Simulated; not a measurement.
# Preparing ZnO (P6_3mc) as a host crystal, part 2 of 3

Before any defect goes in: ZnO (P6_3mc) at rest, and how it screens a charge.

Plane-wave PAW DFT, PBEsol; relaxation of the host's cell and atoms; PAW set soft_1 (the session's first sound run).

So far. Step 3 (Dielectric tensors of the host): The principal values of the electronic dielectric tensor are 5.30, 5.30 and 5.34. The principal values of the static dielectric tensor are 10.07, 10.07 and 10.93.

### Step 4. Defect free supercell relaxed in its symmetry

This step: plane-wave PAW DFT, PBEsol; relaxation of the defect-free supercell in its symmetry; PAW set soft_1.

System of this step: ZnO (P6_3mc). The cell holds 72 atoms: 36 Zn and 36 O. Cell: a = 9.694 Å, b = 9.694 Å, c = 10.430 Å, α = 90.0°, β = 90.0°, γ = 120.0°.

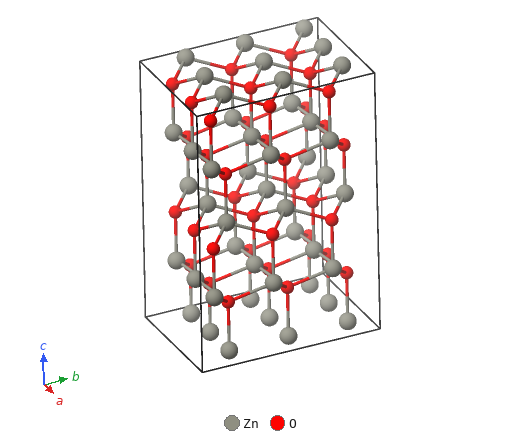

The cell of this step (zinc grey, oxygen red). Some periodic images of atoms are drawn too.

File pristine.symmetric/input.yaml:

```yaml
crystal:
  lattice:
    - [9.6936538659, 0.0, 0.0]
    - [-4.846826933, 8.3949505034, 0.0]
    - [0.0, 0.0, 10.4302284574]
  atoms:
    - { symbol: Zn, position: [0.2222222222, 0.1111111111, 0.250320658] }
    - { symbol: Zn, position: [0.1111111111, 0.2222222222, 0.000320658] }
    - { symbol: O, position: [0.2222222222, 0.1111111111, 0.439834342] }
    - { symbol: O, position: [0.1111111111, 0.2222222222, 0.189834342] }
    - { symbol: Zn, position: [0.2222222222, 0.1111111111, 0.750320658] }
    - { symbol: Zn, position: [0.1111111111, 0.2222222222, 0.500320658] }
    - { symbol: O, position: [0.2222222222, 0.1111111111, 0.939834342] }
    - { symbol: O, position: [0.1111111111, 0.2222222222, 0.689834342] }
    - { symbol: Zn, position: [0.2222222222, 0.4444444444, 0.250320658] }
    - { symbol: Zn, position: [0.1111111111, 0.5555555556, 0.000320658] }
    - { symbol: O, position: [0.2222222222, 0.4444444444, 0.439834342] }
    - { symbol: O, position: [0.1111111111, 0.5555555556, 0.189834342] }
    - { symbol: Zn, position: [0.2222222222, 0.4444444444, 0.750320658] }
    - { symbol: Zn, position: [0.1111111111, 0.5555555556, 0.500320658] }
    - { symbol: O, position: [0.2222222222, 0.4444444444, 0.939834342] }
    - { symbol: O, position: [0.1111111111, 0.5555555556, 0.689834342] }
    - { symbol: Zn, position: [0.2222222222, 0.7777777778, 0.250320658] }
    - { symbol: Zn, position: [0.1111111111, 0.8888888889, 0.000320658] }
    - { symbol: O, position: [0.2222222222, 0.7777777778, 0.439834342] }
    - { symbol: O, position: [0.1111111111, 0.8888888889, 0.189834342] }
    - { symbol: Zn, position: [0.2222222222, 0.7777777778, 0.750320658] }
    - { symbol: Zn, position: [0.1111111111, 0.8888888889, 0.500320658] }
    - { symbol: O, position: [0.2222222222, 0.7777777778, 0.939834342] }
    - { symbol: O, position: [0.1111111111, 0.8888888889, 0.689834342] }
    - { symbol: Zn, position: [0.5555555556, 0.1111111111, 0.250320658] }
    - { symbol: Zn, position: [0.4444444444, 0.2222222222, 0.000320658] }
    - { symbol: O, position: [0.5555555556, 0.1111111111, 0.439834342] }
    - { symbol: O, position: [0.4444444444, 0.2222222222, 0.189834342] }
    - { symbol: Zn, position: [0.5555555556, 0.1111111111, 0.750320658] }
    - { symbol: Zn, position: [0.4444444444, 0.2222222222, 0.500320658] }
    - { symbol: O, position: [0.5555555556, 0.1111111111, 0.939834342] }
    - { symbol: O, position: [0.4444444444, 0.2222222222, 0.689834342] }
    - { symbol: Zn, position: [0.5555555556, 0.4444444444, 0.250320658] }
    - { symbol: Zn, position: [0.4444444444, 0.5555555556, 0.000320658] }
    - { symbol: O, position: [0.5555555556, 0.4444444444, 0.439834342] }
    - { symbol: O, position: [0.4444444444, 0.5555555556, 0.189834342] }
    - { symbol: Zn, position: [0.5555555556, 0.4444444444, 0.750320658] }
    - { symbol: Zn, position: [0.4444444444, 0.5555555556, 0.500320658] }
    - { symbol: O, position: [0.5555555556, 0.4444444444, 0.939834342] }
    - { symbol: O, position: [0.4444444444, 0.5555555556, 0.689834342] }
    - { symbol: Zn, position: [0.5555555556, 0.7777777778, 0.250320658] }
    - { symbol: Zn, position: [0.4444444444, 0.8888888889, 0.000320658] }
    - { symbol: O, position: [0.5555555556, 0.7777777778, 0.439834342] }
    - { symbol: O, position: [0.4444444444, 0.8888888889, 0.189834342] }
    - { symbol: Zn, position: [0.5555555556, 0.7777777778, 0.750320658] }
    - { symbol: Zn, position: [0.4444444444, 0.8888888889, 0.500320658] }
    - { symbol: O, position: [0.5555555556, 0.7777777778, 0.939834342] }
    - { symbol: O, position: [0.4444444444, 0.8888888889, 0.689834342] }
    - { symbol: Zn, position: [0.8888888889, 0.1111111111, 0.250320658] }
    - { symbol: Zn, position: [0.7777777778, 0.2222222222, 0.000320658] }
    - { symbol: O, position: [0.8888888889, 0.1111111111, 0.439834342] }
    - { symbol: O, position: [0.7777777778, 0.2222222222, 0.189834342] }
    - { symbol: Zn, position: [0.8888888889, 0.1111111111, 0.750320658] }
    - { symbol: Zn, position: [0.7777777778, 0.2222222222, 0.500320658] }
    - { symbol: O, position: [0.8888888889, 0.1111111111, 0.939834342] }
    - { symbol: O, position: [0.7777777778, 0.2222222222, 0.689834342] }
    - { symbol: Zn, position: [0.8888888889, 0.4444444444, 0.250320658] }
    - { symbol: Zn, position: [0.7777777778, 0.5555555556, 0.000320658] }
    - { symbol: O, position: [0.8888888889, 0.4444444444, 0.439834342] }
    - { symbol: O, position: [0.7777777778, 0.5555555556, 0.189834342] }
    - { symbol: Zn, position: [0.8888888889, 0.4444444444, 0.750320658] }
    - { symbol: Zn, position: [0.7777777778, 0.5555555556, 0.500320658] }
    - { symbol: O, position: [0.8888888889, 0.4444444444, 0.939834342] }
    - { symbol: O, position: [0.7777777778, 0.5555555556, 0.689834342] }
    - { symbol: Zn, position: [0.8888888889, 0.7777777778, 0.250320658] }
    - { symbol: Zn, position: [0.7777777778, 0.8888888889, 0.000320658] }
    - { symbol: O, position: [0.8888888889, 0.7777777778, 0.439834342] }
    - { symbol: O, position: [0.7777777778, 0.8888888889, 0.189834342] }
    - { symbol: Zn, position: [0.8888888889, 0.7777777778, 0.750320658] }
    - { symbol: Zn, position: [0.7777777778, 0.8888888889, 0.500320658] }
    - { symbol: O, position: [0.8888888889, 0.7777777778, 0.939834342] }
    - { symbol: O, position: [0.7777777778, 0.8888888889, 0.689834342] }
basis:
  ecutwfc: 420
  xc_grid: 2
hamiltonian:
  xc: pbesol
  pseudopotentials: { kind: paw, paw: { folder: soft_1 }, xc_functional: pbe }
kpoints:
  mp_grid: { grid: [1, 1, 1] }
scf:
  occupations: { method: fermi_dirac, width: 0.01 }
  max_iter: 100
  lower_state_search: "off"
output:
  forces: true
relax:
  f_tol: 0.015
  max_steps: 60
  escape_saddle: false
checkpoint:
  write: "../pristine.symmetric.run"
  compress: false
  write_wavefunctions: false
  write_every: 100000
```

Run with:

```sh
$ dft run input.yaml --threads 32 --pin off --max-ram 84787MiB --backend cuda --events-out ev --progress --plain --runs-dir out --max-vram 78GiB
```

Numbers of over 12 decimals in the logs are rounded to 6 here.

The log of the run:

```text
[...]
device memory: the entry about to start is reckoned to put 3.3 GiB on a device that reports 166.6 GiB free (of which the cap on the GPU budget leaves the run 78.0 GiB)
GPU FFT provider: cuFFT
GPU libraries: cuBLAS 13.8.1, cuFFT 12.4.0, cuSOLVER 12.3.2
GPU matrix products: emulated (plane waves: as basis.precision tells), large ones in fixed point in workspaces of 1.00 GiB
Crystal: 72 atoms, lattice volume = 848.788 Å³
Basis set: ecut = 420 eV, 16571 PW (Γ), exchange–correlation on 144×144×144 points (8 copies of the dense FFT grid, shifted against one another)
Bands: 396, of which v1, the nominal top of the filled ones, is band 324 counted from 1 (323 counted from 0)
Symmetry: 216 space group operations
[...]
k-points: 1
[...]
GPU buffer pool allocated for 373248 grid points (all kernels)
GPU transforms: local potential and band sums: pruned to the plane-wave sphere, on 72×72×72
[...]
SCF iter   1: F=—  HF=-138330.881839 eV  |Δ(HF+E_count)|=         —  Δρ=1.10e-1  dr2=5.41e1  Hψ=1569
[...]
SCF iter   9: F=-138314.356983 eV  HF=-138314.356983 eV  |Δ(HF+E_count)|=   6.68e-6  Δρ=4.02e-6  dr2=1.56e-7  Hψ=1048
SCF 1 converged in 9 iterations: F = -138314.356983 eV  dr2 = 1.56e-7
[...]
relax step   1: F+E_penalty+E_count = -138314.35698307 eV  Δ(F+E_penalty+E_count) = +0.000e0 eV  max|allowed force component| = 1.715e-2 eV/Å  Δτ_max = 0.0000 Å  (9 SCF iters, dr2 threshold 5.63e-6 eV, accepted)
[...]
SCF iter   3: F=-138314.357254 eV  HF=-138314.357254 eV  |Δ(HF+E_count)|=   8.96e-7  Δρ=3.64e-6  dr2=6.41e-8  Hψ=1655
SCF 2 converged in 3 iterations: F = -138314.357254 eV  dr2 = 6.41e-8
relax step   2: F+E_penalty+E_count = -138314.35725375 eV  Δ(F+E_penalty+E_count) = -2.707e-4 eV  max|allowed force component| = 1.417e-2 eV/Å  Δτ_max = 0.0002 Å  (3 SCF iters, accepted)
SCF converged after 3 iterations
Free energy (F): -138314.357254 eV
[...]
Internal energy: -138314.357254 eV  (E = F + TS)
E sigma→0 (E₀):  -138314.357254 eV
Fermi energy:    7.559630 eV
[...]
--- Forces (eV/Å), atoms counted from 1 ---
  atom   1  Zn     0.00000000     0.00000000     0.01418419
  atom   2  Zn     0.00000000     0.00000000     0.01418419
  atom   3  O     -0.00000000    -0.00000000    -0.01416275
  atom   4  O     -0.00000000    -0.00000000    -0.01416275
  atom   5  Zn     0.00000000    -0.00000000     0.01418419
  atom   6  Zn     0.00000000     0.00000000     0.01418419
  [... 66 more lines of this table ...]
  max |Σ_I F_I| component: 7.72e-4 eV/Å
--- Relaxed structure (2 steps of the walk, 2 accepted, 0 SCFs on fresh bases) ---
  F+E_penalty+E_count = -138314.35725375 eV   max|allowed force component| = 1.417e-2 eV/Å
  atoms:
    - { symbol: Zn, position: [0.222222, 0.111111, 0.250344] }
    - { symbol: Zn, position: [0.111111, 0.222222, 0.000344] }
    - { symbol: O, position: [0.222222, 0.111111, 0.439811] }
    - { symbol: O, position: [0.111111, 0.222222, 0.189811] }
    - { symbol: Zn, position: [0.222222, 0.111111, 0.750344] }
    - { symbol: Zn, position: [0.111111, 0.222222, 0.500344] }
  [... 66 more lines of this table ...]
```

Elapsed: 2.3 s, on 1 × NVIDIA GB200 with 32 threads of Arm Neoverse V2, shared host; peak memory 1.2 GiB; 5.3 s of CPU time.

No atom moved by 0.005 Å in the relaxation.

### Step 5. Defect free supercell relaxed from displaced atoms

This step: plane-wave PAW DFT, PBEsol; relaxation of the defect-free supercell from random displacements, a test of the host's stability; PAW set soft_1.

pristine.rattled/input.yaml, as its differences from pristine.symmetric/input.yaml of step 4:

```diff
@@ -94,6 +94,6 @@
   f_tol: 0.015
-  max_steps: 60
-  escape_saddle: false
+  max_steps: 120
+  random_displacement: { amplitude: 0.06, seed: 3747 }
 checkpoint:
-  write: "../pristine.symmetric.run"
+  write: "../pristine.rattled.run"
   compress: false
```

The log of the run:

```text
[...]
Crystal: 72 atoms, lattice volume = 848.788 Å³
Basis set: ecut = 420 eV, 16571 PW (Γ), exchange–correlation on 144×144×144 points (8 copies of the dense FFT grid, shifted against one another)
Bands: 396, of which v1, the nominal top of the filled ones, is band 324 counted from 1 (323 counted from 0)
Symmetry: 1 space group operations
k-points: 1
[...]
SCF iter   1: F=—  HF=-138329.105423 eV  |Δ(HF+E_count)|=         —  Δρ=1.09e-1  dr2=5.38e1  Hψ=1570
[...]
SCF iter   2: F=—  HF=-138314.445278 eV  |Δ(HF+E_count)|=    1.47e1  Δρ=2.33e-2  dr2=3.50e0  Hψ=754
[...]
SCF iter  10: F=-138312.738732 eV  HF=-138312.738733 eV  |Δ(HF+E_count)|=   2.10e-6  Δρ=9.70e-6  dr2=6.38e-7  Hψ=1235
SCF 1 converged in 10 iterations: F = -138312.738732 eV  dr2 = 6.38e-7
[...]
relax step   1: F+E_penalty+E_count = -138312.73873220 eV  Δ(F+E_penalty+E_count) = +0.000e0 eV  max|allowed force component| = 1.502e0 eV/Å  Δτ_max = 0.0000 Å  (10 SCF iters, dr2 threshold 5.63e-6 eV, accepted)
[...]
relax step   2: F+E_penalty+E_count = -138313.64252393 eV  Δ(F+E_penalty+E_count) = -9.038e-1 eV  max|allowed force component| = 9.414e-1 eV/Å  Δτ_max = 0.0344 Å  (6 SCF iters, dr2 threshold 1.00e-4 eV, accepted)
relax step   3: F+E_penalty+E_count = -138314.35693067 eV  Δ(F+E_penalty+E_count) = -7.144e-1 eV  max|allowed force component| = 2.115e-2 eV/Å  Δτ_max = 0.0536 Å  (6 SCF iters, dr2 threshold 5.54e-5 eV, accepted)
relax step   4: F+E_penalty+E_count = -138314.35695199 eV  Δ(F+E_penalty+E_count) = -2.132e-5 eV  max|allowed force component| = 2.094e-2 eV/Å  Δτ_max = 0.0000 Å  (6 SCF iters, accepted)
[...]
SCF iter   1: F=—  HF=-138314.354968 eV  |Δ(HF+E_count)|=         —  Δρ=7.43e-4  dr2=1.78e-3  Hψ=906
[...]
SCF iter   2: F=—  HF=-138314.354510 eV  |Δ(HF+E_count)|=   4.58e-4  Δρ=4.13e-4  dr2=5.57e-4  Hψ=456
[...]
SCF iter   7: F=-138314.357824 eV  HF=-138314.357824 eV  |Δ(HF+E_count)|=   2.31e-8  Δρ=1.05e-6  dr2=8.78e-9  Hψ=1298
SCF 5 converged in 7 iterations: F = -138314.357824 eV  dr2 = 8.78e-9
relax step   5: F+E_penalty+E_count = -138314.35782369 eV  Δ(F+E_penalty+E_count) = -8.717e-4 eV  max|allowed force component| = 7.509e-4 eV/Å  Δτ_max = 0.0082 Å  (7 SCF iters, accepted)
SCF converged after 7 iterations
Free energy (F): -138314.357824 eV
[...]
Internal energy: -138314.357824 eV  (E = F + TS)
E sigma→0 (E₀):  -138314.357824 eV
Fermi energy:    7.558972 eV
[...]
--- Forces (eV/Å), atoms counted from 1 ---
  atom   1  Zn     0.00003946    -0.00009374     0.00016000
  atom   2  Zn    -0.00032553    -0.00018763     0.00008213
  atom   3  O      0.00029469     0.00033908     0.00004878
  atom   4  O     -0.00003094    -0.00018815    -0.00010868
  atom   5  Zn    -0.00000974     0.00028348    -0.00014031
  atom   6  Zn     0.00008691     0.00021894    -0.00009360
  [... 66 more lines of this table ...]
  max |Σ_I F_I| component: 1.79e-5 eV/Å
--- Relaxed structure (5 steps of the walk, 5 accepted, 0 SCFs on fresh bases) ---
  F+E_penalty+E_count = -138314.35782369 eV   max|allowed force component| = 7.509e-4 eV/Å
  atoms:
    - { symbol: Zn, position: [0.222476, 0.111430, 0.250367] }
    - { symbol: Zn, position: [0.111405, 0.222569, 0.000378] }
    - { symbol: O, position: [0.222421, 0.111362, 0.439621] }
    - { symbol: O, position: [0.111374, 0.222554, 0.189631] }
    - { symbol: Zn, position: [0.222439, 0.111370, 0.750384] }
    - { symbol: Zn, position: [0.111340, 0.222496, 0.500386] }
  [... 66 more lines of this table ...]
```

It took 4 s on 1 × NVIDIA GB200 with 32 threads; peak memory 1.1 GiB.

The steps of the relaxation:

| step | energy less that of the first step (eV) | largest force component (eV/Å) |
| --- | --- | --- |
| 1 | 0.0000 | 1.5017 |
| 2 | -0.9038 | 0.9414 |
| 3 | -1.6182 | 0.0211 |
| 4 | -1.6182 | 0.0209 |
| 5 | -1.6191 | 0.0008 |

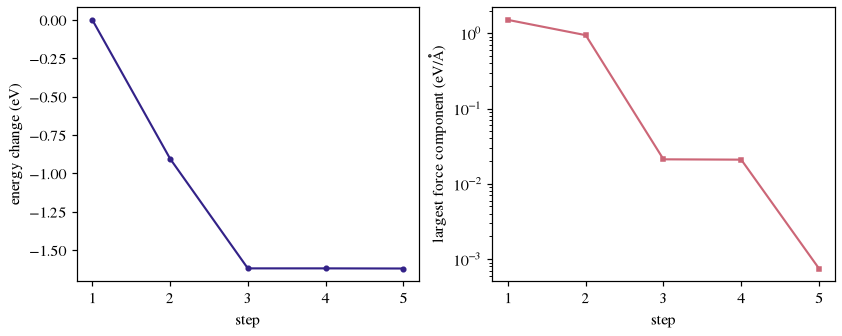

Energy and largest force along the relaxation.

The relaxation ends 22 meV an atom lower than the displaced start, with a largest force component of 7.5e-4 eV/Å.

### Step 6. Host on a dense mesh

This step: plane-wave PAW DFT, PBEsol; single point of the defect-free host, a test of the k-point sampling; PAW set soft_1.

System of this step: ZnO (P6_3mc). The structure is hexagonal, space group P6_3mc (No. 186). The conventional cell has a = 3.231 Å, b = 3.231 Å, c = 5.215 Å, α = 90.00°, β = 90.00°, γ = 120.00°. Nearest to Zn lie 4 O at 1.97 to 1.98 Å. Nearest to O lie 4 Zn at 1.97 to 1.98 Å. Farther neighbours and most contacts between anions are not listed.

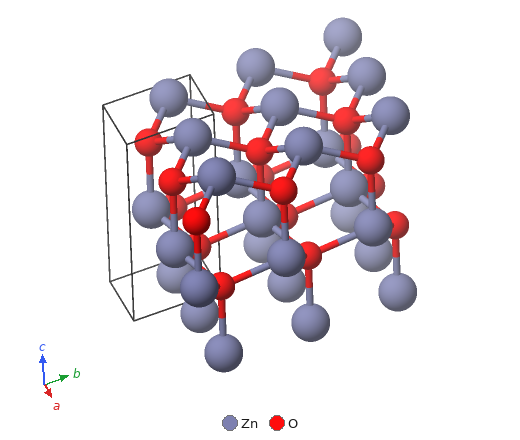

The cell of this step (zinc blue, oxygen red). 3×3×1 cells are drawn. Some periodic images of atoms are drawn too.

File dense/input.yaml:

```yaml
crystal:
  lattice:
    - [3.2312179553, 0.0, 0.0]
    - [-1.6156089777, 2.7983168345, 0.0]
    - [0.0, 0.0, 5.2151142287]
  atoms:
    - { symbol: Zn, position: [0.6666666667, 0.3333333333, 0.5006413159] }
    - { symbol: Zn, position: [0.3333333333, 0.6666666667, 0.0006413159] }
    - { symbol: O, position: [0.6666666667, 0.3333333333, 0.8796686841] }
    - { symbol: O, position: [0.3333333333, 0.6666666667, 0.3796686841] }
basis:
  ecutwfc: 420
  xc_grid: 2
hamiltonian:
  xc: pbesol
  pseudopotentials: { kind: paw, paw: { folder: soft_1 }, xc_functional: pbe }
kpoints:
  mp_grid: { grid: [10, 10, 6] }
scf:
  occupations: { method: fermi_dirac, width: 0.01 }
  max_iter: 100
  lower_state_search: "off"
checkpoint:
  write: "../dense.run"
  compress: false
  write_wavefunctions: false
  write_every: 100000
```

The log of the run:

```text
[...]
GPU FFT provider: cuFFT
GPU libraries: cuBLAS 13.8.1, cuFFT 12.4.0, cuSOLVER 12.3.2
[...]
Crystal: 4 atoms, lattice volume = 47.155 Å³
Basis set: ecut = 420 eV, 941 PW (Γ), exchange–correlation on 48×48×72 points (8 copies of the dense FFT grid, shifted against one another)
Bands: 22, of which v1, the nominal top of the filled ones, is band 18 counted from 1 (17 counted from 0)
Symmetry: 12 space group operations
[...]
k-points: 56 of 600 (time reversal used)
[...]
GPU buffer pool allocated for 20736 grid points (all kernels)
[...]
SCF iter   1: F=—  HF=-7685.182068 eV  |Δ(HF+E_count)|=         —  Δρ=1.10e-1  dr2=3.02e0  Hψ=5994
[...]
SCF iter   9: F=-7684.262004 eV  HF=-7684.262004 eV  |Δ(HF+E_count)|=   2.73e-7  Δρ=3.82e-6  dr2=8.23e-9  Hψ=2568
SCF 1 converged in 9 iterations: F = -7684.262004 eV  dr2 = 8.23e-9
[...]
SCF converged after 9 iterations
Free energy (F): -7684.262004 eV
[...]
Internal energy: -7684.262004 eV  (E = F + TS)
E sigma→0 (E₀):  -7684.262004 eV
Fermi energy:    7.520746 eV
[...]
```

The job ended after 1.4 s (1 × NVIDIA GB200 with 32 threads; peak memory 1 GiB).

### Step 7. Defect free supercell at the zone centre

System of this step: ZnO (P6_3mc). The cell holds 72 atoms: 36 Zn and 36 O. Cell: a = 9.694 Å, b = 9.694 Å, c = 10.430 Å, α = 90.0°, β = 90.0°, γ = 120.0°.

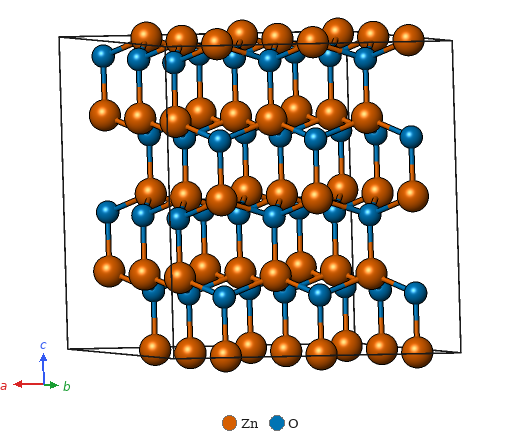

The cell of this step (zinc orange, oxygen blue). Some periodic images of atoms are drawn too.

pristine.sampling_gamma/input.yaml, as its differences from pristine.rattled/input.yaml of step 5:

```diff
@@ -90,10 +90,4 @@
   lower_state_search: "off"
-output:
-  forces: true
-relax:
-  f_tol: 0.015
-  max_steps: 120
-  random_displacement: { amplitude: 0.06, seed: 3747 }
 checkpoint:
-  write: "../pristine.rattled.run"
+  write: "../pristine.sampling_gamma.run"
   compress: false
```

The log of the run:

```text
[...]
GPU FFT provider: cuFFT
GPU libraries: cuBLAS 13.8.1, cuFFT 12.4.0, cuSOLVER 12.3.2
[...]
Crystal: 72 atoms, lattice volume = 848.788 Å³
Basis set: ecut = 420 eV, 16571 PW (Γ), exchange–correlation on 144×144×144 points (8 copies of the dense FFT grid, shifted against one another)
Bands: 396, of which v1, the nominal top of the filled ones, is band 324 counted from 1 (323 counted from 0)
Symmetry: 216 space group operations
[...]
k-points: 1
[...]
GPU buffer pool allocated for 373248 grid points (all kernels)
[...]
SCF iter   1: F=—  HF=-138330.881811 eV  |Δ(HF+E_count)|=         —  Δρ=1.10e-1  dr2=5.41e1  Hψ=1569
[...]
SCF iter   5: F=—  HF=-138314.348257 eV  |Δ(HF+E_count)|=   1.32e-1  Δρ=1.75e-3  dr2=3.62e-2  Hψ=643
automatic band count: iteration 5 solves 375 bands in place of 396: the levels show a gap, and the empty bands left out lie too high to hold charge; the band table lists the bands solved (type scf.n_extra_bands for more)
SCF iter   6: F=—  HF=-138314.352042 eV  |Δ(HF+E_count)|=   3.78e-3  Δρ=7.40e-4  dr2=3.31e-3  Hψ=657
[...]
SCF iter  10: F=-138314.356983 eV  HF=-138314.356983 eV  |Δ(HF+E_count)|=   1.38e-7  Δρ=9.96e-7  dr2=7.12e-9  Hψ=703
SCF 1 converged in 10 iterations: F = -138314.356983 eV  dr2 = 7.12e-9
[...]
SCF converged after 10 iterations
Free energy (F): -138314.356983 eV
[...]
Internal energy: -138314.356983 eV  (E = F + TS)
E sigma→0 (E₀):  -138314.356983 eV
Fermi energy:    7.559743 eV
[...]
```

Wall time 1.5 s (1 × NVIDIA GB200 with 32 threads); peak memory 1.1 GiB.

(Part 2 of 3 ends here.)

[Logs are printed without paths, hosts, clocks, repeated set-up lines and the standing remarks that a program may print on its own settings, such as how far it seeks lower states.]

[Hosts, paths, dates, database ids (printed as entryN), source tags and the programs' standing remarks are cut or masked in the printed files.]

[Runs of the host that timed out are not shown.]

[For some hosts the program warned that the k-mesh of the response run may be too coarse for force constants and the static dielectric constant; such warnings are not always shown.]

[The program warned that the k-mesh of a response run behind this text may be too coarse: force constants, and the static dielectric constant and all else formed from them, are not shown converged.]
